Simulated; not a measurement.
**Geometry relaxation, with input and output: Rh (part 1 of 2)**

Rh (I4/mmm, 2 atoms in the cell), computed with DFT LDA, scalar-relativistic, plane waves, PAW, no spin polarisation.

The structure derives from a Materials Project entry. It belongs to a series of runs on one base structure; here: film's bulk on the substrate's plane, third vector and atoms relaxed. Figures and captions count atoms from 1; the log counts them from 0 in places.

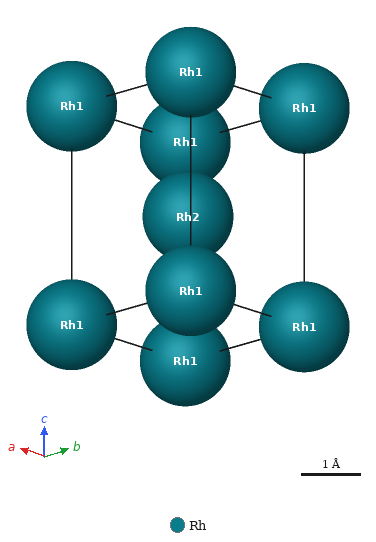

Figure 1. The input geometry (spheres-only view of the reduced cell, seen at an oblique angle; atoms are numbered from 1 in the order of the input).

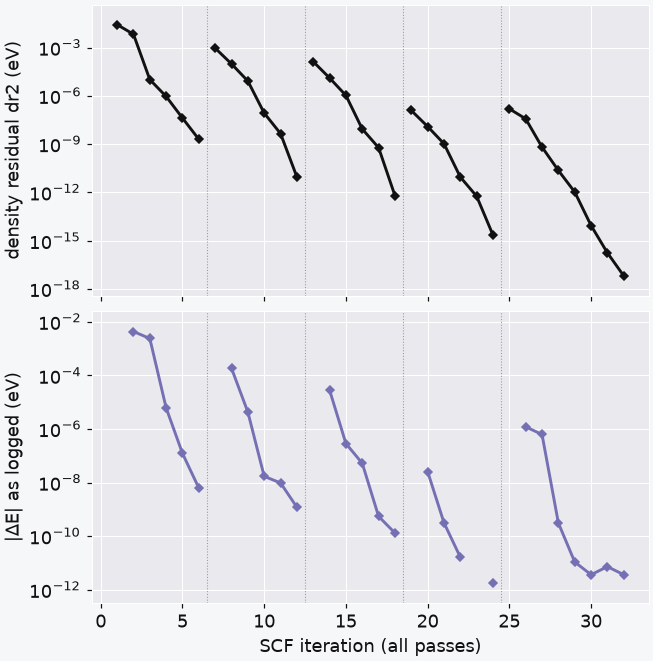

Figure 2. Convergence of the self-consistent field: density residual dr2 and size of the energy change against the SCF iteration. The dotted lines part the SCF passes of the relaxation: geometry steps, rejected trials and re-solves on a re-selected basis. The 5 passes take 6 to 8 iterations each, 32 in all.

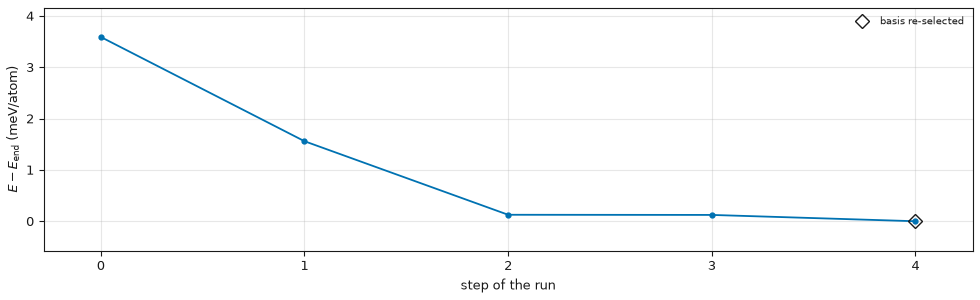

Figure 3. Progress of the relaxation, step by step (the first geometry is step 0 here and step 1 in the log).

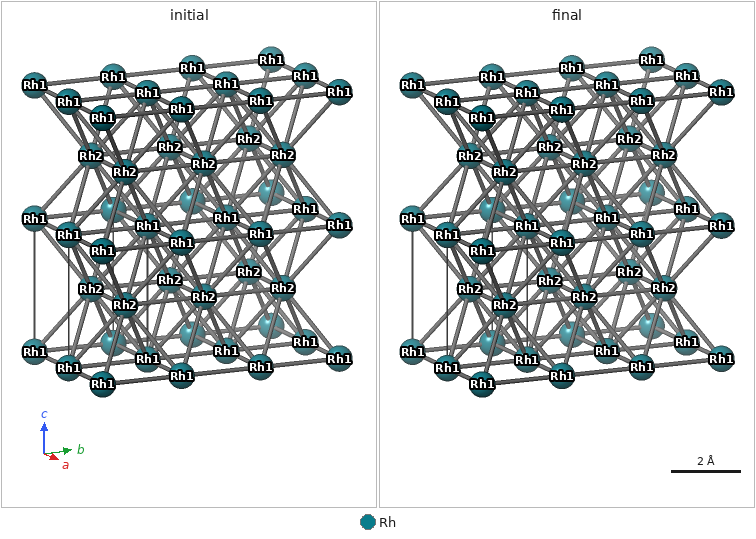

Figure 4. Before (left) and after (right) the relaxation, at one scale (ball-and-stick view of the reduced cell, repeated 2 × 3 × 2, seen slightly off an axis). Over 3 geometry steps the energy falls by 3.5 meV per atom. All forces vanish by symmetry, so only the cell relaxes. The pressure goes from −10.86 to −14.72 GPa. The atoms keep their places relative to the cell (all moves are under 0.005 Å). Cell: a = b 2.650 → 2.666 Å (+0.6 %), c stays at 3.975 Å, γ 97.2° → 96.4°. Volume +1.4 %. Among the contacts that change: Rh1–Rh1 2.650 → 2.666 Å. The space group stays I4/mmm (No. 139). A last SCF at the same geometry on a re-selected plane-wave basis shifts the energy by −0.1 meV per atom. (Atoms are counted from 1 in the order of the input.)

The input that produced these results follows, with the program's output.

Input file
```yaml
crystal:
  lattice:
    - [3.9749643228, 0.0, 0.0]
    - [0.0, 3.9749643228, 0.0]
    - [-1.9874821614, 0.0, 1.752179848]
  atoms:
    - { symbol: Rh, position: [0.0, 0.0, 0.0] }
    - { symbol: Rh, position: [0.5, 0.5, 0.0] }
basis:
  ecutwfc: 420
kpoints:
  mp_grid: { grid: [9, 9, 19] }
hamiltonian:
  xc: lda
scf:
  occupations: { method: gaussian, width: 0.1 }
output:
  forces: true
  stress: true
  eigenvalues: true
relax:
  adjacent_minimum: "off"
  f_tol: 0.01
  max_steps: 50
  cell: { fix: [a, b, gamma], stress_tol: 0.1 }
```

Launch command:
```bash
dft run input.yaml --threads 4 --pin off --max-ram 8192MiB --backend cpu --events-out ev --progress --plain --runs-dir out
```

Log
```
Warning: crystal.symmetry: narrowed to the stabiliser of the k-point mesh — unitary ops 16 → 8; excluded 8 operations that carry a point of the 9×9×19 mesh (shift [0, 0, 0]) off the mesh (the run samples exactly the mesh kpoints.mp_grid names, as under crystal.symmetry.detect: false, and its converged state has the mesh's symmetry, not the crystal's; ε∞, the Born charges and the force constants of a linear response (`dielectric:` by the response, `phonons.method: dfpt`) are averaged over those of the crystal's operations that the state keeps within a tolerance, where `mesh_tensors`, `unaveraged_element` or `gamma_mean_max_change_ev_ang2` stands beside them; a row that `dielectric.field_direction` solves alone is averaged likewise, with nothing beside; a Γ-centred mesh of equal divisions is mapped onto itself by every operation and keeps the whole group, as does a half-shifted one under kpoints.further_shifts: images)
Engine: dft, aarch64-unknown-linux-gnu
Pseudopotentials: kind: paw
Pseudopotential: Rh, paw, valence charge 17, recommended cutoff 420 eV (normal), Rh.paw
Functional definition: SPW92
  exchange = slater_x
  correlation = pw_c
Crystal: 2 atoms, lattice volume = 27.685 Å³
Basis set: ecut = 420 eV, 535 PW (Γ)
Bands: 21, of which v1, the nominal top of the filled ones, is band 17 counted from 1 (16 counted from 0)
Symmetry: 8 space group operations
k-points: 430 of 1539
Non-local potential: Rh, projectors of the file, l = 0: 3, l = 1: 2, l = 2: 2, l = 3: 1
PAW form: soft (Blöchl's): semilocal exchange-correlation on the pseudo side does not see the compensation charge
PAW frozen core: Rh, regenerated for the run's functional, and the local potential with it (the file was generated under x = pbe(κ = 0.804, μ = 0.2195149727645171), c = pbe(β = 0.06672455060314922))
PAW one-centre angular grid: Rh, 590 points (default); XC on 64 Gauss nodes
Initial density: superposition of atomic densities (neutral atoms: chi_scale 0, normalization atom), corrected by the library's trained network
Initial wavefunctions: pseudopotential atomic-orbital guess
Functional: x = slater, c = lda
SCF iter   1: F=—  HF=-12557.059514 eV  |F-HF|=—  |Δ(HF+E_count)|=         —  Δρ=1.36e-2  dr2=2.66e-2  ethr=1.77e-3  ⟨swp⟩=4.8  Hψ=34922  notcnv=0
preconditioner: auto → none  [metal: Δε(μ)=0.000 eV  Ē_g=7.467 eV  σ=0.100 eV  W_gap=0.00  n_scr=6 (ndim 8)  ℏωp=29.9 eV  f_vac=0.000  D(μ)=2.79/eV (n_scr^D=36)  sad-step TF]
SCF iter   2: F=—  HF=-12557.055201 eV  |F-HF|=—  |Δ(HF+E_count)|=   4.31e-3  Δρ=6.83e-3  dr2=6.69e-3  ethr=7.82e-5  ⟨swp⟩=1.8  Hψ=15582  notcnv=0
SCF iter   3: F=—  HF=-12557.052831 eV  |F-HF|=—  |Δ(HF+E_count)|=   2.37e-3  Δρ=3.83e-4  dr2=1.02e-5  ethr=1.97e-5  ⟨swp⟩=2.0  Hψ=12634  notcnv=0
SCF iter   4: F=—  HF=-12557.052837 eV  |F-HF|=—  |Δ(HF+E_count)|=   6.08e-6  Δρ=1.17e-4  dr2=9.09e-7  ethr=3.01e-8  ⟨swp⟩=2.3  Hψ=16033  notcnv=0
iter 5 did not close the SCF: its close was put off for the readings that it lacked (scf_convergence_deferred on its scf_iter line)
SCF iter   5: F=-12557.052837 eV  HF=-12557.052837 eV  |F-HF|=1.33e-8  |Δ(HF+E_count)|=   1.22e-7  Δρ=2.37e-5  dr2=4.11e-8  ethr=2.67e-9  ⟨swp⟩=2.1  Hψ=16266  notcnv=0
SCF iter   6: F=-12557.052837 eV  HF=-12557.052837 eV  |F-HF|=7.42e-10  |Δ(HF+E_count)|=   6.23e-9  Δρ=4.26e-6  dr2=1.97e-9  ethr=1.21e-10  ⟨swp⟩=2.1  Hψ=30112  notcnv=0
SCF 1 converged in 6 iterations: F = -12557.052837 eV  dr2 = 1.97e-9
  greatest PAW one-centre occupation: 1.000 electrons in one spin orbital (limit 2), on the Rh atom at site 1 (counted from 0), in its partial waves of l = 0
relax step   1: F+E_penalty+E_count = -12557.05283670 eV  Δ(F+E_penalty+E_count) = +0.000e0 eV  max|allowed force component| = 1.735e-29 eV/Å  Δτ_max = 0.0000 Å  P = -10.862 GPa  Ω = 27.685 Å³  fix = [a, b, gamma]  reactions: a -19.201, b -19.243 GPa  (6 SCF iters, dr2 threshold 1.00e-7 eV, accepted)
Crystal: 2 atoms, lattice volume = 28.328 Å³
Basis set: ecut = 420 eV, 543 PW (Γ)
Initial density: handed on by an earlier stage of this run
Initial wavefunctions: those handed on with the density
iter 1 solved again at ethr=2.48e-6 eV; its pass at ethr=3.10e-3 eV (dr2=8.42e-4 eV) is discarded
SCF iter   1: F=—  HF=-12557.057086 eV  |F-HF|=—  |Δ(HF+E_count)|=         —  Δρ=2.82e-3  dr2=9.16e-4  ethr=2.48e-6  ⟨swp⟩=1.4  Hψ=52313  notcnv=0
preconditioner: auto → none  [metal: Δε(μ)=0.001 eV  Ē_g=7.284 eV  σ=0.100 eV  W_gap=0.01  n_scr=6 (ndim 8)  ℏωp=29.6 eV  f_vac=0.000  D(μ)=2.84/eV (n_scr^D=36)]
SCF iter   2: F=—  HF=-12557.056902 eV  |F-HF|=—  |Δ(HF+E_count)|=   1.83e-4  Δρ=1.30e-3  dr2=9.55e-5  ethr=2.48e-6  ⟨swp⟩=2.0  Hψ=12336  notcnv=0
SCF iter   3: F=—  HF=-12557.056898 eV  |F-HF|=—  |Δ(HF+E_count)|=   4.25e-6  Δρ=3.13e-4  dr2=8.25e-6  ethr=2.81e-7  ⟨swp⟩=1.3  Hψ=10234  notcnv=0
iter 4 did not close the SCF: its close was put off for the readings that it lacked (scf_convergence_deferred on its scf_iter line)
SCF iter   4: F=-12557.056898 eV  HF=-12557.056898 eV  |F-HF|=3.55e-8  |Δ(HF+E_count)|=   1.70e-8  Δρ=2.83e-5  dr2=8.39e-8  ethr=2.43e-8  ⟨swp⟩=2.0  Hψ=12698  notcnv=0
iter 5 did not close the SCF: its close was put off for the readings that it lacked (scf_convergence_deferred on its scf_iter line)
SCF iter   5: F=-12557.056898 eV  HF=-12557.056898 eV  |F-HF|=9.13e-10  |Δ(HF+E_count)|=   9.68e-9  Δρ=9.55e-6  dr2=4.46e-9  ethr=2.47e-10  ⟨swp⟩=2.3  Hψ=15494  notcnv=0
SCF iter   6: F=-12557.056898 eV  HF=-12557.056898 eV  |F-HF|=3.64e-12  |Δ(HF+E_count)|=   1.20e-9  Δρ=3.38e-7  dr2=9.04e-12  ethr=1.31e-11  ⟨swp⟩=2.0  Hψ=27050  notcnv=0
SCF 2 converged in 6 iterations: F = -12557.056898 eV  dr2 = 9.04e-12
relax step   2: F+E_penalty+E_count = -12557.05689794 eV  Δ(F+E_penalty+E_count) = -4.061e-3 eV  max|allowed force component| = 1.578e-30 eV/Å  Δτ_max = 0.0000 Å  P = -16.969 GPa  Ω = 28.328 Å³  energy of the carried Pulay correction = -3.640e-4 eV  fix = [a, b, gamma]  reactions: a -23.682, b -23.719 GPa  (6 SCF iters, dr2 threshold 2.00e-7 eV, accepted)
Crystal: 2 atoms, lattice volume = 28.087 Å³
iter 1 solved again at ethr=5.58e-7 eV; its pass at ethr=3.10e-3 eV (dr2=1.90e-4 eV) is discarded
SCF iter   1: F=—  HF=-12557.059792 eV  |F-HF|=—  |Δ(HF+E_count)|=         —  Δρ=1.05e-3  dr2=1.33e-4  ethr=5.58e-7  ⟨swp⟩=2.1  Hψ=52776  notcnv=0
preconditioner: auto → none  [metal: Δε(μ)=0.001 eV  Ē_g=7.352 eV  σ=0.100 eV  W_gap=0.00  n_scr=6 (ndim 8)  ℏωp=29.7 eV  f_vac=0.000  D(μ)=2.86/eV (n_scr^D=36)]
SCF iter   2: F=—  HF=-12557.059764 eV  |F-HF|=—  |Δ(HF+E_count)|=   2.81e-5  Δρ=4.76e-4  dr2=1.28e-5  ethr=3.91e-7  ⟨swp⟩=2.0  Hψ=12090  notcnv=0
SCF iter   3: F=—  HF=-12557.059764 eV  |F-HF|=—  |Δ(HF+E_count)|=   2.85e-7  Δρ=1.19e-4  dr2=1.05e-6  ethr=3.77e-8  ⟨swp⟩=1.0  Hψ=9076  notcnv=0
iter 4 did not close the SCF: its close was put off for the readings that it lacked (scf_convergence_deferred on its scf_iter line)
SCF iter   4: F=-12557.059764 eV  HF=-12557.059764 eV  |F-HF|=3.33e-9  |Δ(HF+E_count)|=   5.22e-8  Δρ=9.69e-6  dr2=8.60e-9  ethr=3.08e-9  ⟨swp⟩=2.2  Hψ=13247  notcnv=0
iter 5 did not close the SCF: its close was put off for the readings that it lacked (scf_convergence_deferred on its scf_iter line)
SCF iter   5: F=-12557.059764 eV  HF=-12557.059764 eV  |F-HF|=8.19e-11  |Δ(HF+E_count)|=  5.46e-10  Δρ=3.50e-6  dr2=5.95e-10  ethr=2.53e-11  ⟨swp⟩=2.4  Hψ=14478  notcnv=0
SCF iter   6: F=-12557.059764 eV  HF=-12557.059764 eV  |F-HF|=1.82e-12  |Δ(HF+E_count)|=  1.31e-10  Δρ=1.15e-7  dr2=6.20e-13  ethr=1.75e-12  ⟨swp⟩=1.0  Hψ=20796  notcnv=0
SCF 3 converged in 6 iterations: F = -12557.059764 eV  dr2 = 6.20e-13
relax step   3: F+E_penalty+E_count = -12557.05976378 eV  Δ(F+E_penalty+E_count) = -2.866e-3 eV  max|allowed force component| = 1.400e-29 eV/Å  Δτ_max = 0.0000 Å  P = -14.794 GPa  Ω = 28.087 Å³  energy of the carried Pulay correction = -2.287e-4 eV  fix = [a, b, gamma]  reactions: a -22.119, b -22.158 GPa  (6 SCF iters, dr2 threshold 2.00e-7 eV, accepted)
```

The LDA cell relaxation behind this (2 atoms in its input) needed 18 s (wall time) on 4 threads of Arm Neoverse V2, with a peak memory of 0.5 GiB. The host was shared with other jobs. The program was a development build.
